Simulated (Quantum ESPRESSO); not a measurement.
# Infrared spectrum of SiO₂ from first principles

Stishovite (SiO₂, space group P4₂/mnm, No. 136), a = 4.187 Å and c = 2.676 Å. Zone-centre modes computed with PBEsol in Quantum ESPRESSO, at the computed lattice constants. Each line is drawn with a width of 10 cm⁻¹, chosen for the plot; the lines are those of transverse modes, and the longitudinal ones of polar modes lie higher.

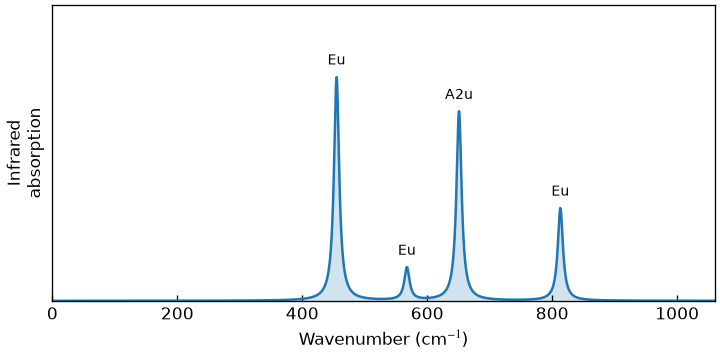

Of the 18 modes at the zone centre three are acoustic. The other 15 lie at 11 frequencies. In the infrared spectrum the Eu mode at 454.9 cm⁻¹ is the strongest.

| frequency (cm⁻¹) | modes | symmetry | infrared (strongest = 100) |
| --- | --- | --- | --- |
| 218.2 | 1 | B1g | 0 |
| 379.0 | 1 | B1u | 0 |
| 454.9 | 2 | Eu | 100 |
| 567.5 | 2 | Eu | 15 |
| 577.1 | 2 | Eg | 0 |
| 581.9 | 1 | A2g | 0 |
| 650.9 | 1 | A2u | 85 |
| 740.7 | 1 | A1g | 0 |
| 749.1 | 1 | B1u | 0 |
| 813.1 | 2 | Eu | 41 |
| 929.1 | 1 | B2g | 0 |

Wall times in the study that this comes from, which may hold more runs than are used here (PBEsol, SiO2, 6 atoms, k-mesh 8×8×8, cutoff 84 Ry), on shared hosts:

| program | run | hardware | wall time |
| --- | --- | --- | --- |
| Quantum ESPRESSO's pw.x | SCF | 8 MPI ranks of Arm Neoverse V2 | 14 s |
| Quantum ESPRESSO's ph.x | phonons by linear response | 8 MPI ranks of Arm Neoverse V2 | 8.5 min |
| Quantum ESPRESSO's dynmat.x | zone-centre modes, IR and Raman | 1 thread of Arm Neoverse V2 | 0.47 s |

Each time is that of one step. Some steps read the files of earlier runs, which need not all be listed here.

[This study's Quantum ESPRESSO runs used version 7.5.]
